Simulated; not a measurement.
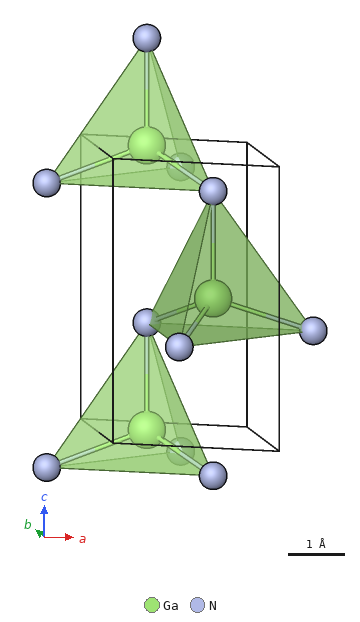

The structure (polyhedral view of the cell of the calculation, seen slightly off an axis; polyhedra are completed across the faces of the cell). An atom can appear more than once, as a periodic image.

## Single-point calculation of GaN

System: GaN (P6₃mc, 4 atoms in the cell).
Method: DFT, PBE, plane waves, PAW, no spin polarisation.

The structure derives from an entry of the Crystallography Open Database.

## Log
```
Warning: basis.ecutwfc = 420 eV is below the records' recommended 1020 eV, and the density's cutoff is lower with it unless basis.ecutrho_ratio is high enough to keep the records' density cutoff: compare with a run at a higher cutoff
Warning: basis.ecutrho_ratio = 4 (ecutrho = 1680 eV) is below the records' recommended 5100 eV
Engine: dft, aarch64-unknown-linux-gnu
Pseudopotentials: kind: paw
Pseudopotential: Ga, paw, valence charge 21, recommended cutoff 1020 eV (normal), Ga.paw
Pseudopotential: N, paw, valence charge 5, recommended cutoff 870 eV (normal), N.paw
Functional definition: PBE
  parameter kappa = 0.804
  parameter beta = 0.06672455060314922
  exchange = pbe_x(kappa = kappa, mu = beta*pi^2/3)
  correlation = pbe_c(beta = beta)
Crystal: 4 atoms, lattice volume = 45.242 Å³
Basis set: ecut = 420 eV, 893 PW (Γ), exchange–correlation on 48×48×72 points (8 copies of the dense FFT grid, shifted against one another)
Bands: 32, of which v1, the nominal top of the filled ones, is band 26 counted from 1 (25 counted from 0)
Symmetry: 12 space group operations
Space group: P63mc (ITA 186), of the structure as read, at distance tolerance 3.6e-5 Å
k-points: 40 of 384 (time reversal used)
Non-local potential: Ga, projectors of the file, l = 0: 3, l = 1: 3, l = 2: 3, l = 3: 2
Non-local potential: N, projectors of the file, l = 0: 2, l = 1: 2, l = 2: 1, l = 3: 1
PAW form: soft (Blöchl's): semilocal exchange-correlation on the pseudo side does not see the compensation charge
PAW one-centre angular grid: Ga, 590 points (default); XC on 64 Gauss nodes
PAW one-centre angular grid: N, 194 points (default); XC on 64 Gauss nodes
Initial density: superposition of atomic densities (chi_scale 0.1, normalization cell, long waves kept (reshape's long-wave potential 0.00 eV rms))
Initial wavefunctions: pseudopotential atomic-orbital guess
Functional: x = pbe(κ = 0.804, μ = 0.2195149727645171), c = pbe(β = 0.06672455060314922)
SCF iter   1: F=—  HF=-17444.152327 eV  |F-HF|=—  |Δ(HF+E_count)|=         —  Δρ=6.84e-1  dr2=4.77e1  ethr=3.10e-3  ⟨swp⟩=5.2  Hψ=5202  notcnv=0
preconditioner: auto → Resta (q_TF=auto, 2.792 Å⁻¹)  ε∞=6.2  [insulator: Δε(μ)=1.068 eV  Ē_g=14.476 eV  σ=0.050 eV  W_gap=1.00  n_scr=22 (ndim 8)  ℏωp=33.1 eV  f_vac=0.000  D(μ)=0.00/eV (n_scr^D=0)  ε∞_Penn≈6.2]
SCF iter   2: F=—  HF=-17422.829584 eV  |F-HF|=—  |Δ(HF+E_count)|=    2.13e1  Δρ=1.12e-1  dr2=1.42e0  ethr=3.10e-3  ⟨swp⟩=3.0  Hψ=3673  notcnv=0  defer=78
SCF iter   3: F=—  HF=-17422.699243 eV  |F-HF|=—  |Δ(HF+E_count)|=   1.30e-1  Δρ=6.18e-2  dr2=5.55e-1  ethr=2.74e-3  ⟨swp⟩=2.0  Hψ=1762  notcnv=0  defer=78
SCF iter   4: F=—  HF=-17422.589300 eV  |F-HF|=—  |Δ(HF+E_count)|=   1.10e-1  Δρ=7.56e-3  dr2=1.26e-2  ethr=1.07e-3  ⟨swp⟩=2.1  Hψ=2062  notcnv=0  defer=78
SCF iter   5: F=—  HF=-17422.592104 eV  |F-HF|=—  |Δ(HF+E_count)|=   2.80e-3  Δρ=3.37e-3  dr2=3.63e-3  ethr=2.42e-5  ⟨swp⟩=2.0  Hψ=1536  notcnv=0  defer=78
SCF iter   6: F=—  HF=-17422.593358 eV  |F-HF|=—  |Δ(HF+E_count)|=   1.25e-3  Δρ=8.70e-4  dr2=1.41e-4  ethr=6.99e-6  ⟨swp⟩=2.7  Hψ=2103  notcnv=0  defer=78
SCF iter   7: F=—  HF=-17422.593470 eV  |F-HF|=—  |Δ(HF+E_count)|=   1.13e-4  Δρ=1.77e-4  dr2=8.68e-6  ethr=2.71e-7  ⟨swp⟩=2.1  Hψ=1839  notcnv=0  defer=78
SCF iter   8: F=—  HF=-17422.594283 eV  |F-HF|=—  |Δ(HF+E_count)|=   8.12e-4  Δρ=7.74e-5  dr2=8.67e-7  ethr=1.67e-8  ⟨swp⟩=2.1  Hψ=2249  notcnv=0  defer=78
SCF iter   9: F=-17422.594283 eV  HF=-17422.594283 eV  |F-HF|=4.23e-9  |Δ(HF+E_count)|=   3.88e-7  Δρ=1.92e-5  dr2=7.87e-8  ethr=1.92e-10  ⟨swp⟩=12.8  Hψ=8135  notcnv=0
SCF 1 converged in 9 iterations: F = -17422.594283 eV  dr2 = 7.87e-8
  greatest PAW one-centre occupation: 0.996 electrons in one spin orbital (limit 2), on the Ga atom at site 1 (counted from 0), in its partial waves of l = 0
```

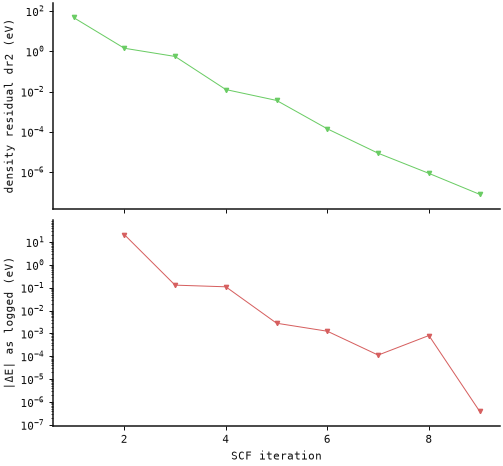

Convergence of the self-consistent field: density residual dr2 and size of the energy change against the SCF iteration. The residual falls at every step.

```
SCF converged after 9 iterations
Free energy (F): -17422.594283 eV
Harris-Foulkes:  -17422.594283 eV  (|F-HF|=4.23e-9)
Internal energy: -17422.594283 eV  (E = F + TS)
E sigma→0 (E₀):  -17422.594283 eV
Fermi energy:    12.158337 eV
--- Per-component energies (eV) ---
  E_band       = -1605.643974
  E_kinetic    = 2403.680579
  E_local      = -17092.189742  (includes V_loc(G=0)·N_el)
  E_nonlocal   = 3189.490483
  E_hartree    = 6301.981685
  E_xc         = -520.625899
  E_vxc        = -669.066025  (∫ρ·V_xc dr)
  E_paw        = -4317.540927  (= ΣΔE_a)
  E_vpaw       = -2041.534423  (= ΣTr[D̂ρ^β])
  E_aug_tail   = -0.005653  (compensation charges beyond the density's cutoff)
  E_ewald      = -7387.384809
  E_smearing   = -0.000000  (= −TS)
  E_closure    = 0.000000  (closes the sum)
  Σ components = -17422.594283   (vs F -17422.594283, Δ=0.00e0)
--- Forces (eV/Å), atoms counted from 1 ---
  atom   1  Ga    -0.00000000    -0.00000000    -0.02286618
  atom   2  Ga     0.00000000     0.00000000    -0.02286618
  atom   3  N      0.00000000    -0.00000000     0.02221995
  atom   4  N      0.00000000     0.00000000     0.02221995
  max |Σ_I F_I| component: 1.29e-3 eV/Å
--- Stress (GPa, compression-positive) ---
        1.956571      -0.000000       0.000000
       -0.000000       1.956571      -0.000000
        0.000000      -0.000000      14.005664
  P = ⅓ Tr σ = 5.9729 GPa (59.729 kbar)
--- Band table (eV; the first three rows and the last of 40) ---
  k-point 0: bands = ["-141.1025", "-141.0986", "-90.8177", "-90.5766", "-90.5766", "-90.5553", "-90.4350", "-90.4350", "-5.0265", "-4.6355", "-3.7823", "-3.3927", "-3.3927", "-2.5019", "-2.5019", "-1.6186", "-1.6186", "-1.3457", "-1.3457", "-0.0067", "3.9865", "10.2705", "10.2705", "11.1297", "11.3712", "11.3712", "12.9443", "15.2529", "20.5830", "20.8799", "20.8799", "21.6388"]
  k-point 1: bands = ["-141.0983", "-141.0971", "-90.5128", "-90.5128", "-90.4705", "-90.4692", "-90.4078", "-90.4078", "-4.9430", "-3.7859", "-2.3290", "-2.3290", "-2.2490", "-1.7869", "-1.7869", "-1.1718", "-1.1718", "-1.1207", "-1.1207", "0.0619", "4.5350", "10.3509", "10.3509", "10.4242", "11.3640", "11.3640", "13.7073", "15.3175", "20.3847", "20.9370", "20.9370", "21.0795"]
  k-point 2: bands = ["-141.1039", "-141.1016", "-90.6910", "-90.6910", "-90.6528", "-90.6117", "-90.6117", "-90.5458", "-4.7666", "-4.5301", "-3.6055", "-3.6055", "-3.3256", "-3.3256", "-2.9963", "-2.9963", "-2.9934", "-2.2701", "-1.3309", "-1.3309", "5.6786", "8.8518", "10.4588", "10.4588", "10.9895", "10.9895", "14.7002", "15.3887", "19.9264", "20.0833", "21.0753", "21.0753"]
  k-point 39: bands = ["-141.1004", "-141.1004", "-90.5807", "-90.5807", "-90.5443", "-90.5443", "-90.4647", "-90.4647", "-3.9566", "-3.9566", "-2.5245", "-2.5245", "-1.7018", "-1.7018", "-1.4810", "-1.4810", "-1.1983", "-1.1983", "-0.2329", "-0.2329", "4.7838", "4.7838", "7.2934", "7.2934", "9.7540", "9.7540", "17.1465", "17.1465", "19.0695", "19.0695", "20.1472", "20.1472"]
```

## File rho_z.tsv
```
# z_ang	rho[e/angstrom^3]
# format = dft-planar-average/11
# lattice	3.177165143	0.000000000	0.000000000
# lattice	-1.588582571	2.751505726	-0.000000000
# lattice	0.000000000	0.000000000	5.175218677
# sites	4
# site	31	-0.000000000	1.834337150	-0.004283755
# site	31	1.588582571	0.917168575	2.583325583
# site	7	-0.000000000	1.834337150	1.944990759
# site	7	1.588582571	0.917168575	4.532600098
0.000000	3.827587e0
0.143756	3.080461e0
0.287512	1.734393e0
0.431268	7.524134e-1
0.575024	3.360975e-1
0.718780	2.021848e-1
0.862536	1.772733e-1
1.006293	1.862142e-1
1.150049	2.111954e-1
1.293805	2.705697e-1
1.437561	3.744269e-1
1.581317	5.077948e-1
1.725073	6.270751e-1
1.868829	7.311954e-1
2.012585	8.932041e-1
2.156341	1.278135e0
2.300097	2.163186e0
2.443853	3.335470e0
2.587609	3.827587e0
2.731365	3.080461e0
2.875121	1.734393e0
3.018878	7.524134e-1
3.162634	3.360975e-1
3.306390	2.021848e-1
3.450146	1.772733e-1
3.593902	1.862142e-1
3.737658	2.111954e-1
3.881414	2.705697e-1
4.025170	3.744269e-1
4.168926	5.077948e-1
4.312682	6.270751e-1
4.456438	7.311954e-1
4.600194	8.932041e-1
4.743950	1.278135e0
4.887707	2.163186e0
5.031463	3.335470e0
```

## File v_z.tsv
```
# z_ang	v_es[eV]	v_tot[eV]
# format = dft-planar-average/11
# xc	pbe
# density_cutoff_ev	1680
# datasets	Ga=:simpson_from_first_knot:soft	N=:simpson_from_first_knot:soft
# lattice	3.177165143	0.000000000	0.000000000
# lattice	-1.588582571	2.751505726	-0.000000000
# lattice	0.000000000	0.000000000	5.175218677
# sites	4
# site	31	-0.000000000	1.834337150	-0.004283755
# site	31	1.588582571	0.917168575	2.583325583
# site	7	-0.000000000	1.834337150	1.944990759
# site	7	1.588582571	0.917168575	4.532600098
0.000000	-8.516802e0	-2.266734e1
0.143756	-5.941377e0	-1.934552e1
0.287512	-1.035816e0	-1.338399e1
0.431268	4.063001e0	-6.870290e0
0.575024	7.812541e0	-1.490583e0
0.718780	1.030455e1	1.951874e0
0.862536	1.203575e1	3.682953e0
1.006293	1.309586e1	4.705344e0
1.150049	1.345863e1	4.964118e0
1.293805	1.301608e1	4.023057e0
1.437561	1.155380e1	1.338265e0
1.581317	8.702916e0	-2.653390e0
1.725073	4.600596e0	-7.384261e0
1.868829	6.221668e-1	-1.201423e1
2.012585	-1.902588e0	-1.538936e1
2.156341	-3.489288e0	-1.787018e1
2.300097	-5.585224e0	-2.037930e1
2.443853	-7.945831e0	-2.262898e1
2.587609	-8.516802e0	-2.266734e1
2.731365	-5.941377e0	-1.934552e1
2.875121	-1.035816e0	-1.338399e1
3.018878	4.063001e0	-6.870290e0
3.162634	7.812541e0	-1.490583e0
3.306390	1.030455e1	1.951874e0
3.450146	1.203575e1	3.682953e0
3.593902	1.309586e1	4.705344e0
3.737658	1.345863e1	4.964118e0
3.881414	1.301608e1	4.023057e0
4.025170	1.155380e1	1.338265e0
4.168926	8.702916e0	-2.653390e0
4.312682	4.600596e0	-7.384261e0
4.456438	6.221668e-1	-1.201423e1
4.600194	-1.902588e0	-1.538936e1
4.743950	-3.489288e0	-1.787018e1
4.887707	-5.585224e0	-2.037930e1
5.031463	-7.945831e0	-2.262898e1
```

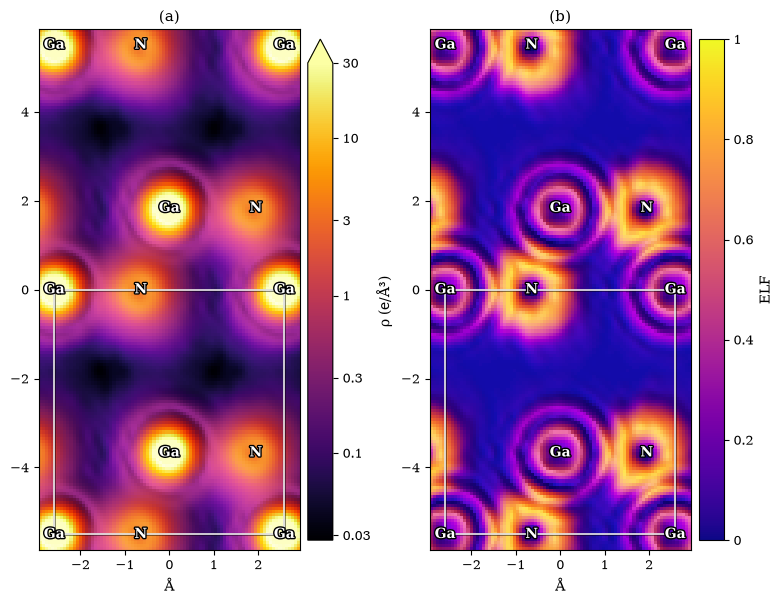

(a) valence electron density; (b) electron localisation function on the (110) plane of the conventional cell. Ga–N (1.94 Å): ρ is about 0.72 e/Å³ halfway; the ELF is about 0.65 at the midpoint. Away from the nuclei the density in this plane falls to 0.03 e/Å³ at its lowest. Core electrons are frozen (PAW), so the fields are smoothed inside the atomic spheres.

The run was set up as follows.

## The input
```yaml
crystal:
  lattice:
    - [3.177165142789, 1.076390608552e-10, -1.778272724233e-30]
    - [-1.588582571488, 2.75150572562, -4.545240938359e-20]
    - [-2.792212672989e-34, -8.526162511698e-20, 5.175218677446]
  atoms:
    - { symbol: Ga, position: [0.3333333333333, 0.6666666666667, -0.000827743835452] }
    - { symbol: Ga, position: [0.6666666666667, 0.3333333333333, 0.4991722561645] }
    - { symbol: "N", position: [0.3333333333333, 0.6666666666667, 0.3758277438355] }
    - { symbol: "N", position: [0.6666666666667, 0.3333333333333, 0.8758277438355] }
basis:
  ecutwfc: 420
  ecutrho_ratio: 4
kpoints:
  mp_grid: { grid: [8, 8, 6] }
hamiltonian:
  xc: pbe
  pseudopotentials: { kind: paw, source: dft }
scf:
  occupations: { method: gaussian, width: 0.05 }
output:
  forces: true
  stress: true
  write_density: true
  write_potential: true
  elf: true
  volumetric_format: npy
```

Launched with:
```bash
dft run input.yaml --threads 4 --pin off --max-ram 8192MiB --backend cpu --events-out ev --progress --plain --runs-dir out
```

## Key numbers

```tsv
quantity	value
outcome	converged
space group (tolerance 0.01 Å)	P6₃mc (186)
electrons treated	52
free energy	−17422.5943 eV
Fermi energy	12.158 eV
gap on the k-point mesh	1.57 eV
pressure	5.97 GPa
largest force (length of the vector)	0.023 eV/Å
hardware	4 threads of Arm Neoverse V1, 24 GiB of memory available, shared host
wall time	2.2 s (CPU time 8.1 s)
peak memory	0.33 GiB
```

## Notes

Settings chosen away from the usual ones: hamiltonian.pseudopotentials = {"kind": "paw", "source": "dft"}. Warnings of the run: the cutoff is below the recommended one.
